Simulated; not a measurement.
# Angle-resolved view of bilayer T-CdI2, part 2 of 4

Aim: the bands that angle-resolved photoemission would see on bilayer T-CdI2, and the vacuum level. Spin–orbit coupling is left out of the bands unless a step names it.

DFT, PBEsol, plane-wave PAW, default files, scalar-relativistic.

So far, gap on the k-mesh (eV): step 2 (relaxation) 2.40.

## 3. Layer-resolved bands, DOS and potential

This is the main run. States are solved along the surface zone's path and weighed by where they lie along the normal, since photoemission sees the top layers.

Contents of input.yaml:

```yaml
crystal:
  lattice:
    - [4.2440000002, 0.0, 0.0]
    - [-2.1220000001, 3.6754118138, 0.0]
    - [0.0, 0.0, 25.2775256]
  atoms:
    - { symbol: I, position: [0.3333333333, 0.6666666667, 0.6943067769] }
    - { symbol: Cd, position: [0.0, 0.0, 0.6278310515] }
    - { symbol: I, position: [0.6666666667, 0.3333333333, 0.5614941576] }
    - { symbol: I, position: [0.3333333333, 0.6666666667, 0.4385058424] }
    - { symbol: Cd, position: [0.0, 0.0, 0.3721689485] }
    - { symbol: I, position: [0.6666666667, 0.3333333333, 0.3056932231] }
kpoints:
  mp_grid: { grid: [6, 6, 1] }
scf:
  occupations: { method: fermi_dirac, width: 0.02 }
  n_extra_bands: 12
hamiltonian:
  xc: pbesol
  pseudopotentials: { kind: paw }
output:
  forces: true
  write_potential: true
  volumetric_format: []
  dos:
    projected: true
    de: 0.05
    e_range: [-30, 12]
    method: { smearing: { sigma: 0.12, scheme: gaussian } }
  eigenstates:
    kpoints:
      - [0.33333333, 0.33333333, 0.0]
      - [0.31666667, 0.31666667, 0.0]
      - [0.3, 0.3, 0.0]
      - [0.28333333, 0.28333333, 0.0]
      - [0.26666667, 0.26666667, 0.0]
      - [0.25, 0.25, 0.0]
      # [... 40 more points ...]
      - [0.36666667, 0.26666667, 0.0]
      - [0.35, 0.3, 0.0]
    e_range: [-8.0, 6.0]
    unfold:
      supercell_matrix: [[1, 0, 0], [0, 1, 0], [0, 0, 1]]
      layers:
        axis: 3
        edges: [0.14745, 0.405337, 0.405437, 0.594562, 0.594662, 0.85255]
```

The run is started by

```sh
$ dft run input.yaml --threads 4 --pin off --max-ram 11264MiB --backend cpu --events-out ev --progress --plain --runs-dir out
```

Numbers of over 12 decimals in the logs are rounded to 6 here.

The log of the run:

```text
[...]
Crystal: 6 atoms, lattice volume = 394.290 Å³
Basis set: ecut = 420 eV, 7675 PW (Γ), exchange–correlation on 60×60×360 points (8 copies of the dense FFT grid, shifted against one another)
Bands: 66, of which v1, the nominal top of the filled ones, is band 54 counted from 1 (53 counted from 0)
Symmetry: 12 space group operations
[...]
k-points: 7 of 36
[...]
SCF iter   1: F=—  HF=-46100.598424 eV  |F-HF|=—  |Δ(HF+E_count)|=         —  Δρ=2.39e-3  dr2=2.43e-2  ethr=1.77e-3  ⟨swp⟩=13.6  Hψ=2385  notcnv=0  defer=2
[...]
SCF iter   8: F=-46100.591781 eV  HF=-46100.591781 eV  |F-HF|=4.44e-9  |Δ(HF+E_count)|=   2.26e-7  Δρ=9.16e-7  dr2=5.98e-9  ethr=8.46e-11  ⟨swp⟩=12.0  Hψ=3068  notcnv=0
SCF 1 converged in 8 iterations: F = -46100.591781 eV  dr2 = 5.98e-9
[...]
NSCF: frozen V_eff on 48 k-points
SCF converged after 8 iterations
an eigenvalue changed by more than its tolerance at an iteration that met the thresholds in force, so the SCF went on 1 time: the last check found none over its tolerance
Free energy (F): -46100.591781 eV
[...]
Internal energy: -46100.591781 eV  (E = F + TS)
E sigma→0 (E₀):  -46100.591781 eV
Fermi energy:    1.658430 eV
[...]
--- Forces (eV/Å), atoms counted from 1 ---
  atom   1  I      0.00000000    -0.00000000     0.06495135
  atom   2  Cd     0.00000000     0.00000000     0.03095193
  atom   3  I     -0.00000000     0.00000000     0.04780248
  atom   4  I      0.00000000    -0.00000000    -0.04780248
  atom   5  Cd    -0.00000000    -0.00000000    -0.03095193
  atom   6  I      0.00000000     0.00000000    -0.06495135
  max |Σ_I F_I| component: 2.31e-18 eV/Å
--- Band table (eV; the first three rows and the last of 7) ---
  k-point 0: bands = [... 50 lower, 0.3124, 0.3124, 0.4241, 0.4241, 3.1039, 3.7815, 4.7451, 4.7972, ... 8 higher]
  k-point 1: bands = [... 50 lower, -0.2420, 0.2749, 0.3113, 0.4479, 3.7286, 3.9330, 5.4267, 5.5743, ... 8 higher]
  k-point 2: bands = [... 50 lower, -0.2215, 0.1254, 0.1912, 0.3704, 3.1334, 3.4935, 5.5053, 5.5895, ... 8 higher]
  k-point 6: bands = [... 50 lower, -0.4831, -0.4831, 0.1357, 0.1357, 3.3005, 3.8761, 6.2874, 6.2874, ... 8 higher]
```

It took 18 s on 4 threads of Arm Neoverse V1, shared host; peak memory 1.2 GiB.

Reading the cycles: dr2 is the Hartree energy of the density residual (eV), the measure of convergence; HF is the Harris–Foulkes estimate of the energy, which meets the free energy F at convergence.

This step gave:

```
free energy                                    : -46100.5918 eV
zero of energy                                 : valence-band maximum
share of occupied states in no projected shell : 0.0097 of the occupied states in the window
```

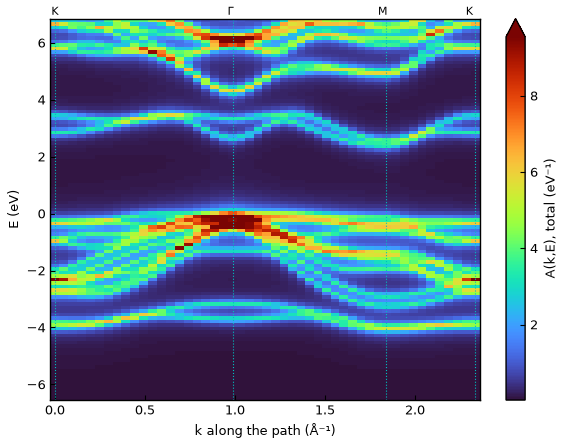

A(k,E), total over k along the path and E. Zero: valence-band maximum.

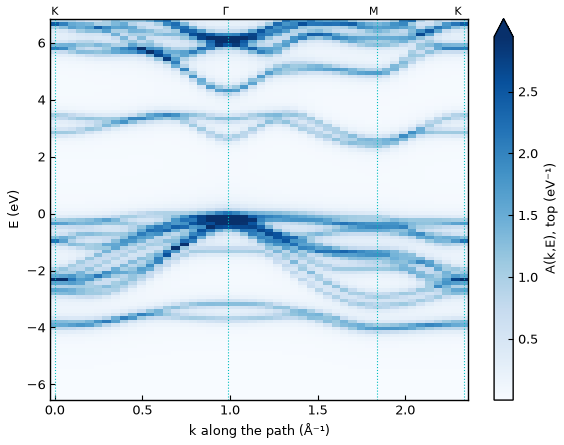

A(k,E), top over k along the path and E. Zero: valence-band maximum.

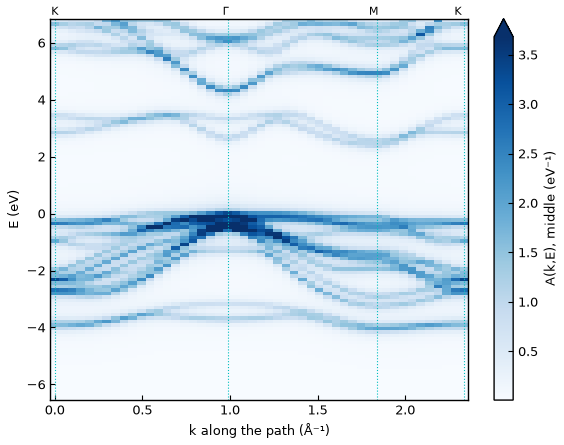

A(k,E), middle over k along the path and E. Zero: valence-band maximum.

Peaks of A(k,E) at the labelled points: for each region the eleven nearest the zero at most, each over 6 % of that point's highest, and the highest may be left out; weight and spread sum the levels within three half widths or 0.3 eV, so near peaks share levels. Peaks of the spectral function, the first 40 of 93 rows:

```
point  weight on  E (eV)  A (1/eV)  weight near the peak  rms spread of levels (eV)
    K      total   -3.93     4.559                     2                      0.067
    K      total   -3.85     4.571                     2                      0.067
    K      total   -2.73     7.029                     2                          0
    K      total   -2.31      10.2                     3                      0.008
    K      total   -2.01     4.324                     2                      0.149
    K      total   -0.93     6.638                     2                          0
    K      total   -0.31     6.581                     2                          0
    K      total    2.85     3.305                     1                          0
    K      total    3.43     3.306                     1                          0
    K      total    5.83     6.422                     2                          0
    K      total    6.67     6.443                     2                          0
    K        top   -3.83     1.541                 0.661                      0.067
    K        top   -2.73     1.842                 0.509                          0
    K        top   -2.31     3.427                 1.024                      0.008
    K        top   -2.01     1.227                 0.558                      0.149
    K        top   -0.93     2.305                 0.699                          0
    K        top   -0.31      1.84                 0.555                          0
    K        top    2.85     1.094                  0.33                          0
    K        top    3.43      1.16                 0.352                          0
    K        top    5.83     2.305                 0.717                          0
    K        top    6.67     2.443                 0.759                          0
    K     middle   -3.93     1.627                 0.677                      0.066
    K     middle   -2.73     3.342                 0.981                          0
    K     middle   -2.31     3.341                 0.951                      0.009
    K     middle   -2.01     1.868                 0.883                      0.149
    K     middle   -0.93     2.026                   0.6                          0
    K     middle   -0.31     2.897                 0.889                          0
    K     middle    2.85     1.116                 0.339                          0
    K     middle    3.43     0.984                 0.296                          0
    K     middle    5.83     1.805                 0.563                          0
    K     middle    6.67     1.541                 0.477                          0
    Γ      total   -3.71     3.311                     1                          0
    Γ      total   -3.15     3.312                     1                          0
    Γ      total   -1.29     3.494                     1                          0
    Γ      total   -0.35     13.47                     7                      0.135
    Γ      total   -0.11     11.48                     7                      0.141
    Γ      total    2.65     3.319                     1                          0
    Γ      total    3.33     3.366                     1                          0
    Γ      total    4.33     6.064                     2                      0.026
    Γ      total    6.05     12.42                     6                      0.106
```

The DOS has structure finer than the step of the table below, so its rows give means over 1 eV, whole bins alone (the curve runs from -14.0 to 6.99 eV). Peaks (eV: height): total -11.5: 20.7, -7.3: 56.9, -0.3: 12.2, 6.7: 10.7; I 5p -1.9: 6.94, -1.4: 7.28, -0.7: 9.86, -0.3: 11.8; Cd 4d -7.3: 55.5; I 5s -11.5: 19.7; Cd 5s -11.9: 0.395, -3.9: 2.64, 3.0: 2.56, 3.4: 2.41.

* holds the states left over by the projection beside any projected weight of its own. Table of DOS by E, zero at the valence-band maximum; means over each step; values in states/eV/cell:

| E (eV) | total | I 5p | Cd 4d | I 5s | Cd 5s | Cd 5p* |
| --- | --- | --- | --- | --- | --- | --- |
| -13 | 3.1e-4 | 0 | 0 | 2.6e-4 | 5.1e-5 | 0 |
| -12 | 4.81 | 0.0400 | 0.0916 | 4.43 | 0.233 | 0.00710 |
| -11 | 3.19 | 0.0153 | 0.107 | 3.05 | 0.0198 | 0.00595 |
| -10 | 0 | 0 | 0 | 0 | 0 | 0 |
| -9 | 0 | 0 | 0 | 0 | 0 | 0 |
| -8 | 3.85 | 0.103 | 3.72 | 0.0152 | 0.00165 | 0.00389 |
| -7 | 16.2 | 0.261 | 15.7 | 0.171 | 0.00967 | 0.0113 |
| -6 | 0 | 0 | 0 | 0 | 0 | 0 |
| -5 | 0 | 0 | 0 | 0 | 0 | 0 |
| -4 | 3.32 | 2.01 | 0.0452 | 0.119 | 1.12 | 0.0204 |
| -3 | 2.92 | 2.55 | 0.0286 | 0.0678 | 0.205 | 0.0761 |
| -2 | 5.39 | 5.08 | 0.0494 | 0.0222 | 0.0478 | 0.187 |
| -1 | 7.24 | 6.92 | 0.113 | 0.0158 | 0.0246 | 0.172 |
| 0 | 5.13 | 4.95 | 0.126 | 0.00317 | 0.00962 | 0.0366 |
| 1 | 0 | 0 | 0 | 0 | 0 | 0 |
| 2 | 0.190 | 0.0658 | 3.2e-4 | 0.00252 | 0.104 | 0.0179 |
| 3 | 3.56 | 1.33 | 0.00343 | 0.0695 | 1.79 | 0.368 |
| 4 | 0.354 | 0.0947 | 1.8e-4 | 0.00944 | 0.125 | 0.125 |
| 5 | 1.98 | 0.0537 | 2.2e-4 | 0.00596 | 0.0513 | 1.86 |
| 6 | 7.06 | 0.166 | 0.00120 | 0.00643 | 0.0577 | 6.82 |

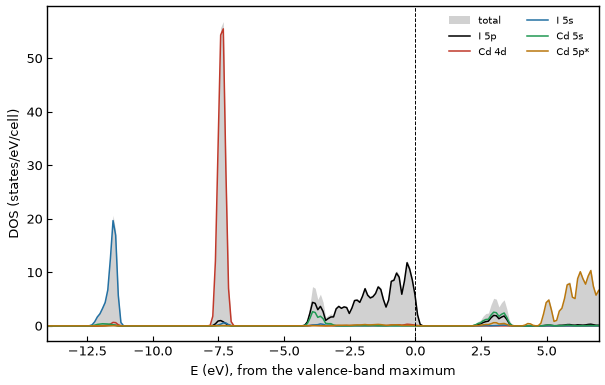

DOS, plotted against E.

This run's widths, added to any smearing of the DOS itself: Gaussian 0.1 eV, Lorentzian 0.2 eV plus 0.03 an eV of depth. Intensity against binding energy, zero at the valence-band maximum; values in % of the maximum within 13 eV:

```csv
binding energy (eV),21.2 eV,100 eV,1486.7 eV,2984.3 eV,5950 eV
0,57.3,2.86,8.17,15.8,33.2
2,60.2,2.93,8.34,16.4,34.8
4,24.2,2.97,4.95,9.58,21.6
6,2.05,3.12,3.17,3.34,3.82
8,7.04,15.1,15.1,15.3,15.8
10,0.521,1.61,1.45,2.22,4.80
12,-,8.74,7.18,15.9,45.7
14,-,-,-,-,-
```

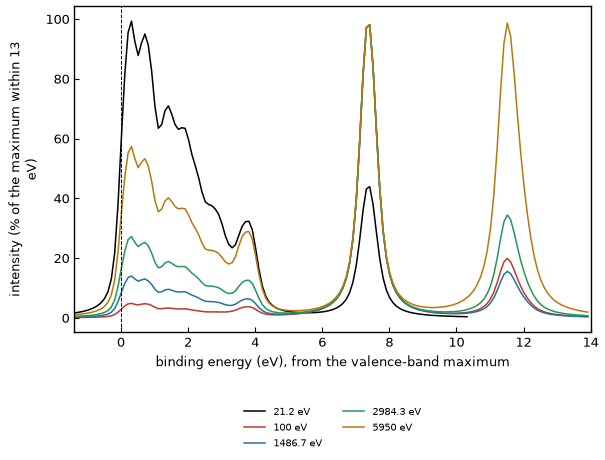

Intensity, plotted against binding energy.

Maxima picked by a test of local sharpness, so broad peaks and shoulders can be missing; peaks within 0.45 eV of a curve's cut are left out. Valence peaks, by row:

| photon energy (eV) | binding energy (eV) | height (% of the maximum within 13 eV) | main shell | its share (%) |
| --- | --- | --- | --- | --- |
| 21.2 | 7.389 | 44.71 | Cd 4d | 88.31 |
| 21.2 | 3.789 | 32.6 | I 5p | 98.94 |
| 21.2 | 1.889 | 63.93 | I 5p | 99.48 |
| 21.2 | 1.389 | 71.22 | I 5p | 99.52 |
| 21.2 | 0.6895 | 95.2 | I 5p | 99.5 |
| 21.2 | 0.2895 | 100 | I 5p | 99.52 |
| 100 | 11.49 | 19.97 | I 5s | 93.22 |
| 100 | 7.389 | 100 | Cd 4d | 99.12 |
| 100 | 0.6895 | 4.8 | I 5p | 80.22 |
| 100 | 0.2895 | 4.938 | I 5p | 77.74 |
| 1487 | 11.54 | 15.62 | I 5s | 91.2 |
| 1487 | 7.389 | 100 | Cd 4d | 98.79 |
| 1487 | 3.789 | 6.453 | I 5p | 65.83 |
| 1487 | 1.389 | 9.639 | I 5p | 94.5 |
| 1487 | 0.6895 | 13.09 | I 5p | 92.66 |
| 1487 | 0.2895 | 14.15 | I 5p | 92.22 |
| 2984 | 11.54 | 34.55 | I 5s | 95.35 |
| 2984 | 7.389 | 100 | Cd 4d | 97.42 |
| 2984 | 3.789 | 12.73 | I 5p | 67.19 |
| 2984 | 1.389 | 18.95 | I 5p | 96.37 |
| 2984 | 0.6895 | 25.39 | I 5p | 95.74 |
| 2984 | 0.2895 | 27.44 | I 5p | 95.74 |
| 5950 | 11.54 | 98.91 | I 5s | 97.68 |
| 5950 | 7.389 | 100 | Cd 4d | 93.51 |
| 5950 | 3.789 | 29.11 | I 5p | 63.1 |
| 5950 | 1.389 | 40.29 | I 5p | 97.12 |
| 5950 | 0.6895 | 53.5 | I 5p | 97.29 |
| 5950 | 0.2895 | 57.78 | I 5p | 97.6 |

From the valence-band maximum. The planar mean, electrostatic potential by z:

```csv
z (Å),"planar mean, electrostatic potential (eV)"
0,6.29
2,6.29
4,6.29
6,5.98
8,-0.606
10,-1.47
12,2.73
14,0.0324
16,-2.47
18,0.0165
20,6.25
22,6.29
24,6.29
```

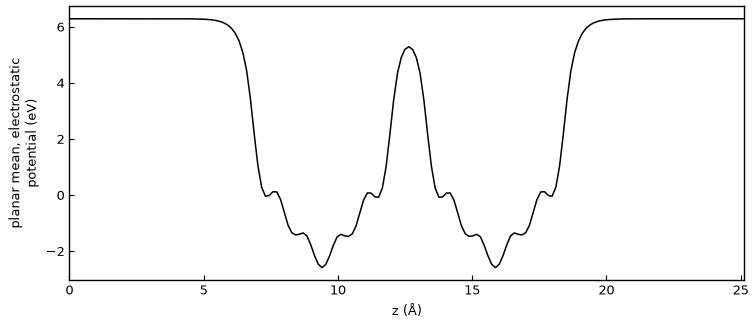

Planar mean, electrostatic potential against z.

Window up to 7.0 eV. Shell moments, by row:

```
element  shell  occupied states an atom  centre of occupied part (eV)  rms width of occupied part (eV)  centre up to the window's top (eV)  rms width up to the window's top (eV)
      I     5s                    1.974                        -11.24                            1.556                              -11.06                                  2.234
      I     5p                    5.482                        -1.647                             1.45                              -1.244                                  2.004
     Cd     5s                   0.8369                        -4.876                            3.008                             -0.3158                                  4.521
     Cd    5p*                     0.26                         -2.14                            1.982                               5.737                                  1.776
     Cd     4d                    9.991                        -7.308                           0.9333                              -7.304                                 0.9546
```

The spectra weight each projected shell by its atomic cross section (Dirac–Hartree–Slater) and angular factor, for linear light with the analyser at 0° from the polarisation. Broadening, on top of any smearing of the DOS itself: a Gaussian of 0.1 eV and a Lorentzian of 0.2 eV plus 0.03 times the binding energy (full widths), Fermi edge at 300 K. Each atom is damped by exp[−depth/(λ cos θ)], θ = 60° from the normal, λ from the universal curve. Curves are cut 10 eV under the photon energy, above any shell that the free atom's threshold puts out of reach, or at the lower edge of the window: 10.4 eV at 21.2 eV, 14 eV at 100 eV, 14 eV at 1486.7 eV, 14 eV at 2984.3 eV and 14 eV at 5950 eV. A star in tables and legends marks shells that hold the states left over by the projection (1.0 % of the filled ones), a stand-in for orbitals that the files don't project on. Dipole terms alone, which is rough above 3 keV; no background, satellites or final-state effects.

Share of each shell in the spectrum's area (%), by photon energy:

```
shell  21.2 eV  100 eV  1486.7 eV  2984.3 eV  5950 eV
 I 5s      0.0    18.0       12.1       19.9     32.6
 I 5p     88.1     8.5       24.3       34.6     41.3
Cd 5s      0.0     1.4        1.0        1.6      2.5
Cd 4d     11.7    72.1       62.5       43.7     23.4
```

Cross sections used, in Mb an electron:

```csv
shell,21.2 eV,100 eV,1486.7 eV,2984.3 eV,5950 eV
I 5s,-,0.046,9.6e-4,2.7e-4,7.1e-5
I 5p,1.9,0.024,7.5e-4,1.9e-4,3.8e-5
Cd 5s,0.0084,0.020,3.6e-4,1.0e-4,2.6e-5
Cd 4d,0.96,0.086,0.0026,3.3e-4,3.2e-5
```

Regions along c: top from 15.0 to 21.6 Å, middle from 10.2 to 15.0 Å.

States with weight above 0.08 nearest the zero at K of the zone, within the window kept, -4.1 to 6.8 eV (levels that the program groups as degenerate share a row):

| E (eV) | weight, total | weight, top | weight, middle |
| --- | --- | --- | --- |
| -3.95 | 1.00 | 0.31 | 0.39 |
| -3.82 | 1.00 | 0.35 | 0.29 |
| -2.73 | 2.00 | 0.51 | 0.98 |
| -2.32 | 2.00 | 0.73 | 0.53 |
| -2.30 | 1.00 | 0.29 | 0.42 |
| -2.00 | 1.00 | 0.27 | 0.47 |
| -0.93 | 2.00 | 0.70 | 0.60 |
| -0.31 | 2.00 | 0.56 | 0.89 |
| 2.85 | 1.00 | 0.33 | 0.34 |
| 3.43 | 1.00 | 0.35 | 0.30 |

States with weight above 0.08 nearest the zero at Γ of the zone, within the window kept, -4.1 to 6.8 eV (levels that the program groups as degenerate share a row):

```
E (eV)  weight, total  weight, top  weight, middle
 -3.71           1.00         0.30            0.39
 -3.16           1.00         0.39            0.22
 -1.29           1.00         0.33            0.33
 -0.49           2.00         0.32            1.35
 -0.35           2.00         0.64            0.72
 -0.35           1.00         0.30            0.39
 -0.14           2.00         0.79            0.41
 -0.02           2.00         0.49            1.02
  2.66           1.00         0.34            0.33
  3.33           1.00         0.37            0.26
```

States with weight above 0.08 nearest the zero at M of the zone, within the window kept, -4.1 to 6.8 eV (levels that the program groups as degenerate share a row):

| E (eV) | weight, total | weight, top | weight, middle |
| --- | --- | --- | --- |
| -1.92 | 1.00 | 0.30 | 0.40 |
| -1.61 | 1.00 | 0.24 | 0.51 |
| -1.42 | 1.00 | 0.33 | 0.35 |
| -1.35 | 1.00 | 0.35 | 0.30 |
| -0.60 | 1.00 | 0.30 | 0.40 |
| -0.41 | 1.00 | 0.33 | 0.34 |
| -0.40 | 1.00 | 0.32 | 0.36 |
| -0.13 | 1.00 | 0.25 | 0.49 |
| 2.40 | 1.00 | 0.34 | 0.32 |
| 2.58 | 1.00 | 0.36 | 0.28 |

The largest force component on a free atom is 0.065 eV/Å. The relaxation held a dispersion term that this run leaves out, so the two needn't agree; the term doesn't enter the levels.

[end of part 2 of 4]

[Logs are printed without paths, hosts, clocks, repeated set-up lines and the standing remarks that a program may print on its own settings, such as how far it seeks lower states.]

[Hosts, paths, dates, database ids (printed as entryN), source tags and the programs' standing remarks are cut or masked in the printed files.]

[Maps of the electrostatic potential energy from the program leave out the sawtooth potential of an applied field or a dipole correction, so their vacuum need not be flat; work functions include it.]
